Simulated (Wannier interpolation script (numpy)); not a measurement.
# How YAu turns charge current into spin current

YAu, cubic, space group Pm3̄m (No. 221); a = 3.559 Å. Bands with spin–orbit coupling from PBEsol in Quantum ESPRESSO were turned into Wannier functions on 4 × 4 × 4 k-points and interpolated to 72 × 72 × 72 for the sum, with Fermi occupations at 100 K. σ^z_xy is the flow along x of spin along z, driven by a field along y. Values are in (ħ/e) S/cm and double in the other common unit, ħ/2e. In this cubic crystal one number holds for every such set of perpendicular axes, up to the sign.

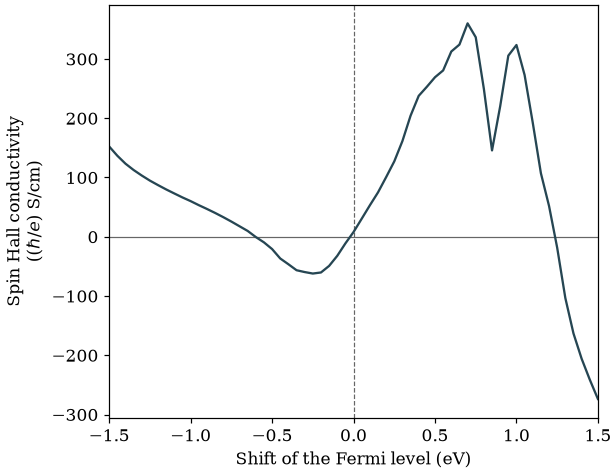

The spin Hall conductivity of the neutral crystal, at zero shift, is 8 (ħ/e) S/cm. A shift by up to 0.1 eV either way takes it anywhere between −32 and 53 (ħ/e) S/cm. The sign changes at about −0.60, 0 and +1.25 eV. The curve lies farthest from zero at +0.70 eV, with 360 (ħ/e) S/cm. The unnamed code, with its own potentials, gives 12 (ħ/e) S/cm for the same cell, so the digits say more than the method can. Small kinks in the curve can come from the finite mesh. The horizontal axis shifts the Fermi level through fixed bands, a rough stand-in for doping or alloying. Only the intrinsic part is computed, which comes from the bands of the perfect crystal; scattering at impurities adds to it in experiment.

Wall times in the study that this comes from, which may hold more runs than are used here (PBEsol, spin-orbit, YAu, 2 atoms, cutoff 884.4 eV), on shared hosts:

| program | run | k-mesh | hardware | wall time |
| --- | --- | --- | --- | --- |
| Quantum ESPRESSO's pw.x | SCF | 6×6×6 | 2 MPI ranks of Arm Neoverse V2 | 37 s |
| Quantum ESPRESSO's pw.x | states at fixed density | 4×4×4 | 2 MPI ranks of Arm Neoverse V2 | 2.9 min |
| Wannier interpolation script | sums over meshes up to 72×72×72 | 4×4×4 | 2 threads of Arm Neoverse V2 | 42 s |

Each time is that of one step. Some steps read the files of earlier runs, which need not all be listed here.
